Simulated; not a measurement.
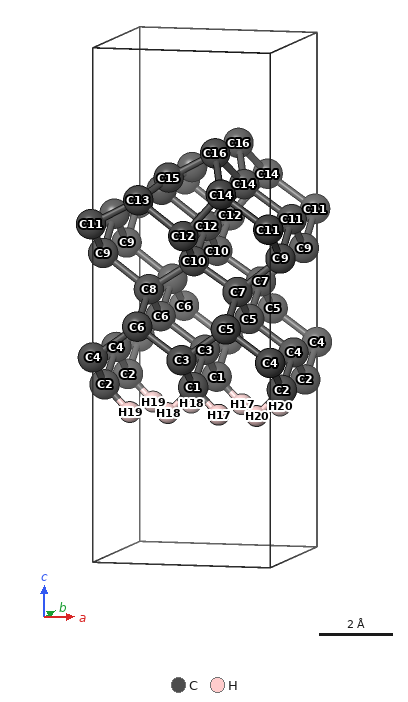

The input geometry (ball-and-stick view of the 1 × 2 repeat of the cell, with the vacuum cut short, seen slightly off an axis; atoms are numbered from 1 in the order of the input). An atom can appear more than once, as a periodic image.

C4H: geometry relaxation (part 1 of 3)

System: C4H (slab, 20 atoms in the cell).
Method: DFT r2SCAN, scalar-relativistic, plane waves, PAW, no spin polarisation.

The structure derives from an entry of the Crystallography Open Database. The input holds or restrains some coordinates. Forces given for the steps count only the free coordinates. Figures and captions count atoms from 1; the log counts them from 0 in places.

## Input file
```yaml
crystal:
  lattice:
    - [5.0350011261, 0.0, 0.0]
    - [0.0, 2.5175005631, 0.0]
    - [0.0, 0.0, 19.7329018234]
  atoms:
    - { symbol: C, position: [0.5, 0.5, 0.2357689632] }
    - { symbol: C, position: [0.0, 0.5, 0.2357689632] }
    - { symbol: C, position: [0.5, 0.0, 0.2808748918] }
    - { symbol: C, position: [0.0, 0.0, 0.2808748918] }
    - { symbol: C, position: [0.75, 0.0, 0.3259808203] }
    - { symbol: C, position: [0.25, 0.0, 0.3259808203] }
    - { symbol: C, position: [0.75, 0.5, 0.3710867489] }
    - { symbol: C, position: [0.25, 0.5, 0.3710867489] }
    - { symbol: C, position: [-0.00789434, 0.5, 0.419880759] }
    - { symbol: C, position: [0.5038257551, 0.5, 0.4123471555] }
    - { symbol: C, position: [-0.0104921528, 0.0, 0.4675434672] }
    - { symbol: C, position: [0.5096713812, 0.0, 0.4548083024] }
    - { symbol: C, position: [0.2558169782, 0.0, 0.5031115134] }
    - { symbol: C, position: [0.7216883756, 0.0, 0.5146096523] }
    - { symbol: C, position: [0.3617144389, 0.5, 0.5284264979] }
    - { symbol: C, position: [0.6234218912, 0.5, 0.5643563376] }
    - { symbol: H, position: [0.6429144453, 0.5, 0.1982508924] }
    - { symbol: H, position: [0.3570855547, 0.5, 0.1982508924] }
    - { symbol: H, position: [0.1423584706, 0.5, 0.1980631397] }
    - { symbol: H, position: [-0.1423584706, 0.5, 0.1980631397] }
basis:
  ecutwfc: 500
kpoints:
  mp_grid: { grid: [5, 10, 1] }
hamiltonian:
  xc: r2scan
scf:
  occupations: { method: gaussian, width: 0.05 }
output:
  forces: true
  eigenvalues: true
  write_density: true
  write_potential: true
  elf: true
  volumetric_format: npy
relax:
  adjacent_minimum: "off"
  f_tol: 0.03
  max_steps: 30
  constraints:
    - { sites: [0, 1, 2, 3, 4, 5, 6, 7, 16, 17, 18, 19] }
    - { sites: [14, 15], fix: z }
efield:
  axis: 3
  dipole_correction: true
  ramp_width: 0.04
```

Run on 4 threads of Arm Neoverse V1, 24 GiB of memory available, shared host.

Launched with:
```bash
dft run input.yaml --threads 4 --pin off --max-ram 12288MiB --backend cpu --events-out ev --progress --plain --runs-dir out
```

## The program's output
```
Engine: dft, aarch64-unknown-linux-gnu
Pseudopotentials: kind: paw
Pseudopotential: C, paw, valence charge 4, recommended cutoff 500 eV (meta_gga), C.paw
Pseudopotential: H, paw, valence charge 1, recommended cutoff 500 eV (meta_gga), H.paw
Functional definition: r2SCAN
  parameter k0 = 0.174
  parameter k1 = 0.065
  parameter a1 = 4.9479
  exchange = r2scan_x(k0 = k0, k1 = k1, a1 = a1)
  correlation = r2scan_c
Crystal: 20 atoms, lattice volume = 250.127 Å³
Basis set: ecut = 500 eV, 6389 PW (Γ), exchange–correlation on 160×80×576 points (64 copies of the dense FFT grid, shifted against one another)
Bands: 54, of which v1, the nominal top of the filled ones, is band 34 counted from 1 (33 counted from 0)
Symmetry: 2 space group operations
Space group: Pm (ITA 6), of the structure as read, at distance tolerance 6.3e-5 Å
k-points: 18 of 50 (time reversal used)
Non-local potential: C, projectors of the file, l = 0: 2, l = 1: 2, l = 2: 1
Non-local potential: H, projectors of the file, l = 0: 2, l = 1: 1
PAW form: soft (Blöchl's): semilocal exchange-correlation on the pseudo side does not see the compensation charge
PAW frozen core: C, regenerated for the run's functional (the file was generated under x = pbe(κ = 0.804, μ = 0.2195149727645171), c = pbe(β = 0.06672455060314922))
PAW one-centre angular grid: C, 302 points (default); XC on 239 of its mesh's 2573 points in the sphere
PAW one-centre angular grid: H, 302 points (default); XC on 160 Gauss nodes
Initial density: superposition of atomic densities (neutral atoms: chi_scale 0, normalization atom), corrected by the library's trained network
Initial wavefunctions: pseudopotential atomic-orbital guess
Functional: x = r2scan, c = r2scan; τ floored in thin density (d = 2e-4 eV/Å³)
SCF iter   1: F=—  HF=-4078.806813 eV  |F-HF|=—  |Δ(HF+E_count)|=         —  Δρ=1.54e-2  dr2=1.58e0  dr2_τ=3.09e0  ethr=1.77e-3  p=-0.235 e·Å  D=-1.70e-1 V/Å  ΔV_dip=3.35 eV  dr2_dipole=1.03e-1  V_vac-E_F(+/−)=5.64/2.28 eV  ⟨swp⟩=9.9  Hψ=6271  notcnv=0  defer=152
efield: sawtooth ramp at fractional position 0.8612 (placed from the atoms, in the widest stretch of the axis that holds none; the zero of the levels goes with the place), width 0.0400; the density the first Hamiltonian is built on has a dipole p = -0.235 e·Å; the dipole correction subtracts the counter field D = -1.70e-1 V/Å, which shifts the + side's vacuum level by +3.35 eV against the − side's; the planar-averaged density in the ramp window peaks in size at 1.9e-4 e/Å³
preconditioner: auto → Resta (q_TF=auto, 2.196 Å⁻¹)  ε∞=2.4  [insulator: Δε(μ)=1.028 eV  Ē_g=16.369 eV  σ=0.050 eV  W_gap=1.00  n_scr=34 (ndim 8)  ℏωp=19.4 eV  f_vac=0.522  D(μ)=0.00/eV (n_scr^D=0)  ε∞_Penn≈2.4  vacuum switching on, ρ_ref=1.9e-2 e/Å³]
SCF iter   2: F=—  HF=-4078.949932 eV  |F-HF|=—  |Δ(HF+E_count)|=   1.43e-1  Δρ=1.54e-2  dr2=1.20e0  dr2_τ=7.64e-2  ethr=1.77e-3  p=-0.386 e·Å  D=-2.80e-1 V/Å  ΔV_dip=5.52 eV  dr2_dipole=1.09e-1  V_vac-E_F(+/−)=6.73/1.21 eV  ⟨swp⟩=3.4  Hψ=1816  notcnv=0  defer=263
SCF iter   3: F=—  HF=-4078.811069 eV  |F-HF|=—  |Δ(HF+E_count)|=   1.39e-1  Δρ=5.08e-3  dr2=4.77e-2  dr2_τ=2.19e-3  ethr=1.76e-3  p=-0.320 e·Å  D=-2.32e-1 V/Å  ΔV_dip=4.57 eV  dr2_dipole=2.65e-3  V_vac-E_F(+/−)=6.21/1.64 eV  ⟨swp⟩=2.0  Hψ=1223  notcnv=0  defer=263
SCF iter   4: F=—  HF=-4078.812092 eV  |F-HF|=—  |Δ(HF+E_count)|=   1.02e-3  Δρ=1.98e-3  dr2=7.64e-3  dr2_τ=8.79e-4  ethr=7.02e-5  p=-0.356 e·Å  D=-2.58e-1 V/Å  ΔV_dip=5.08 eV  dr2_dipole=2.16e-5  V_vac-E_F(+/−)=6.33/1.24 eV  ⟨swp⟩=3.2  Hψ=1742  notcnv=0  defer=266
SCF iter   5: F=—  HF=-4078.813523 eV  |F-HF|=—  |Δ(HF+E_count)|=   1.43e-3  Δρ=4.12e-4  dr2=4.87e-4  dr2_τ=3.10e-5  ethr=1.12e-5  p=-0.367 e·Å  D=-2.66e-1 V/Å  ΔV_dip=5.24 eV  dr2_dipole=2.21e-5  V_vac-E_F(+/−)=6.34/1.10 eV  ⟨swp⟩=3.1  Hψ=1463  notcnv=0  defer=266
SCF iter   6: F=—  HF=-4078.813801 eV  |F-HF|=—  |Δ(HF+E_count)|=   2.78e-4  Δρ=1.41e-4  dr2=4.04e-5  dr2_τ=3.44e-6  ethr=7.16e-7  p=-0.367 e·Å  D=-2.66e-1 V/Å  ΔV_dip=5.24 eV  dr2_dipole=4.12e-6  V_vac-E_F(+/−)=6.33/1.09 eV  ⟨swp⟩=2.2  Hψ=1504  notcnv=0  defer=266
SCF iter   7: F=-4078.813877 eV  HF=-4078.813879 eV  |F-HF|=2.14e-6  |Δ(HF+E_count)|=   7.82e-5  Δρ=4.49e-5  dr2=9.50e-6  dr2_τ=7.54e-7  ethr=3.31e-8  p=-0.369 e·Å  D=-2.67e-1 V/Å  ΔV_dip=5.26 eV  dr2_dipole=4.59e-7  V_vac-E_F(+/−)=6.33/1.07 eV  ⟨swp⟩=32.9  Hψ=14506  notcnv=0
SCF 1 converged in 7 iterations: F = -4078.813877 eV  dr2 = 9.50e-6
  greatest PAW one-centre occupation: 0.692 electrons in one spin orbital (limit 2), on the C atom at site 14 (counted from 0), in its partial waves of l = 0
relax step   1: F+E_penalty+E_count = -4078.81387724 eV  Δ(F+E_penalty+E_count) = +0.000e0 eV  max|allowed force component| = 1.301e0 eV/Å  Δτ_max = 0.0000 Å  (7 SCF iters, dr2 threshold 2.25e-5 eV, accepted)
Initial density: handed on by an earlier stage of this run
Initial wavefunctions: those handed on with the density
iter 1 solved again at ethr=1.75e-5 eV; its pass at ethr=3.10e-3 eV (dr2=1.19e-2 eV) is discarded
SCF iter   1: F=—  HF=-4078.856123 eV  |F-HF|=—  |Δ(HF+E_count)|=         —  Δρ=2.59e-3  dr2=1.11e-2  dr2_τ=1.89e-2  ethr=1.75e-5  p=-0.369 e·Å  D=-2.67e-1 V/Å  ΔV_dip=5.26 eV  dr2_dipole=9.17e-5  V_vac-E_F(+/−)=6.42/1.15 eV  ⟨swp⟩=2.4  Hψ=2993  notcnv=0  defer=265
efield: sawtooth ramp at fractional position 0.8612 (handed on by an earlier solve), width 0.0400; the density the first Hamiltonian is built on has a dipole p = -0.369 e·Å; the dipole correction subtracts the counter field D = -2.67e-1 V/Å, which shifts the + side's vacuum level by +5.26 eV against the − side's; the planar-averaged density in the ramp window peaks in size at 3.0e-6 e/Å³
preconditioner: auto → Resta (q_TF=auto, 2.196 Å⁻¹)  ε∞=2.4  [insulator: Δε(μ)=1.329 eV  Ē_g=16.470 eV  σ=0.050 eV  W_gap=1.00  n_scr=34 (ndim 8)  ℏωp=19.4 eV  f_vac=0.526  D(μ)=0.00/eV (n_scr^D=0)  ε∞_Penn≈2.4  vacuum switching on, ρ_ref=2.0e-2 e/Å³]
SCF iter   2: F=—  HF=-4078.859309 eV  |F-HF|=—  |Δ(HF+E_count)|=   3.19e-3  Δρ=1.18e-3  dr2=2.15e-3  dr2_τ=1.43e-4  ethr=1.63e-5  p=-0.372 e·Å  D=-2.69e-1 V/Å  ΔV_dip=5.31 eV  dr2_dipole=1.70e-4  V_vac-E_F(+/−)=6.41/1.10 eV  ⟨swp⟩=2.1  Hψ=1242  notcnv=0  defer=265
SCF iter   3: F=—  HF=-4078.859505 eV  |F-HF|=—  |Δ(HF+E_count)|=   1.96e-4  Δρ=7.33e-4  dr2=1.32e-3  dr2_τ=5.20e-5  ethr=3.16e-6  p=-0.366 e·Å  D=-2.65e-1 V/Å  ΔV_dip=5.23 eV  dr2_dipole=1.10e-4  V_vac-E_F(+/−)=6.38/1.16 eV  ⟨swp⟩=3.3  Hψ=1346  notcnv=0  defer=265
SCF iter   4: F=—  HF=-4078.859488 eV  |F-HF|=—  |Δ(HF+E_count)|=   1.72e-5  Δρ=2.65e-4  dr2=2.31e-4  dr2_τ=2.25e-5  ethr=1.95e-6  p=-0.369 e·Å  D=-2.67e-1 V/Å  ΔV_dip=5.26 eV  dr2_dipole=1.48e-5  V_vac-E_F(+/−)=6.39/1.13 eV  ⟨swp⟩=2.2  Hψ=1186  notcnv=0  defer=265
SCF iter   5: F=-4078.859481 eV  HF=-4078.859479 eV  |F-HF|=1.60e-6  |Δ(HF+E_count)|=   9.09e-6  Δρ=5.86e-5  dr2=5.17e-6  dr2_τ=4.10e-7  ethr=1.47e-7  p=-0.368 e·Å  D=-2.66e-1 V/Å  ΔV_dip=5.25 eV  dr2_dipole=2.76e-7  V_vac-E_F(+/−)=6.38/1.13 eV  ⟨swp⟩=25.2  Hψ=12215  notcnv=0
SCF 2 converged in 5 iterations: F = -4078.859481 eV  dr2 = 5.17e-6
  greatest PAW one-centre occupation: 0.693 electrons in one spin orbital (limit 2), on the C atom at site 14 (counted from 0), in its partial waves of l = 0
relax step   2: F+E_penalty+E_count = -4078.85948064 eV  Δ(F+E_penalty+E_count) = -4.560e-2 eV  max|allowed force component| = 6.461e-1 eV/Å  Δτ_max = 0.0377 Å  (5 SCF iters, dr2 threshold 1.00e-4 eV, accepted)
SCF iter   1: F=—  HF=-4078.870456 eV  |F-HF|=—  |Δ(HF+E_count)|=         —  Δρ=2.00e-3  dr2=7.41e-3  dr2_τ=9.73e-3  ethr=7.79e-5  p=-0.368 e·Å  D=-2.66e-1 V/Å  ΔV_dip=5.25 eV  dr2_dipole=1.04e-5  V_vac-E_F(+/−)=6.37/1.12 eV  ⟨swp⟩=3.1  Hψ=2036  notcnv=0  defer=264
efield: sawtooth ramp at fractional position 0.8612 (handed on by an earlier solve), width 0.0400; the density the first Hamiltonian is built on has a dipole p = -0.368 e·Å; the dipole correction subtracts the counter field D = -2.66e-1 V/Å, which shifts the + side's vacuum level by +5.25 eV against the − side's; the planar-averaged density in the ramp window peaks in size at 3.3e-6 e/Å³
preconditioner: auto → Resta (q_TF=auto, 2.196 Å⁻¹)  ε∞=2.4  [insulator: Δε(μ)=1.409 eV  Ē_g=16.462 eV  σ=0.050 eV  W_gap=1.00  n_scr=34 (ndim 8)  ℏωp=19.4 eV  f_vac=0.526  D(μ)=0.00/eV (n_scr^D=0)  ε∞_Penn≈2.4  vacuum switching on, ρ_ref=2.0e-2 e/Å³]
SCF iter   2: F=—  HF=-4078.871330 eV  |F-HF|=—  |Δ(HF+E_count)|=   8.74e-4  Δρ=8.51e-4  dr2=9.28e-4  dr2_τ=1.14e-4  ethr=1.09e-5  p=-0.369 e·Å  D=-2.67e-1 V/Å  ΔV_dip=5.27 eV  dr2_dipole=4.49e-5  V_vac-E_F(+/−)=6.36/1.09 eV  ⟨swp⟩=2.1  Hψ=1632  notcnv=0  defer=267
SCF iter   3: F=—  HF=-4078.871447 eV  |F-HF|=—  |Δ(HF+E_count)|=   1.17e-4  Δρ=4.26e-4  dr2=3.56e-4  dr2_τ=1.58e-5  ethr=1.36e-6  p=-0.365 e·Å  D=-2.64e-1 V/Å  ΔV_dip=5.22 eV  dr2_dipole=2.37e-5  V_vac-E_F(+/−)=6.34/1.12 eV  ⟨swp⟩=2.6  Hψ=1197  notcnv=0  defer=267
SCF iter   4: F=—  HF=-4078.871504 eV  |F-HF|=—  |Δ(HF+E_count)|=   5.70e-5  Δρ=2.26e-4  dr2=2.59e-4  dr2_τ=1.56e-5  ethr=5.23e-7  p=-0.367 e·Å  D=-2.66e-1 V/Å  ΔV_dip=5.24 eV  dr2_dipole=2.94e-5  V_vac-E_F(+/−)=6.34/1.10 eV  ⟨swp⟩=2.9  Hψ=1235  notcnv=0  defer=267
SCF iter   5: F=-4078.871476 eV  HF=-4078.871475 eV  |F-HF|=9.85e-7  |Δ(HF+E_count)|=   2.85e-5  Δρ=4.80e-5  dr2=3.67e-6  dr2_τ=2.37e-7  ethr=3.84e-8  p=-0.366 e·Å  D=-2.65e-1 V/Å  ΔV_dip=5.23 eV  dr2_dipole=1.60e-7  V_vac-E_F(+/−)=6.34/1.11 eV  ⟨swp⟩=24.4  Hψ=11995  notcnv=0
SCF 3 converged in 5 iterations: F = -4078.871476 eV  dr2 = 3.67e-6
  greatest PAW one-centre occupation: 0.694 electrons in one spin orbital (limit 2), on the C atom at site 14 (counted from 0), in its partial waves of l = 0
relax step   3: F+E_penalty+E_count = -4078.87147647 eV  Δ(F+E_penalty+E_count) = -1.200e-2 eV  max|allowed force component| = 1.072e-1 eV/Å  Δτ_max = 0.0297 Å  (5 SCF iters, dr2 threshold 2.61e-5 eV, accepted)
```

Timing: the r2SCAN relaxation behind this (20 atoms in its input) took 98 s of wall time on 4 threads of Arm Neoverse V1. The machine was shared, so the time is rough. The program was a development build.
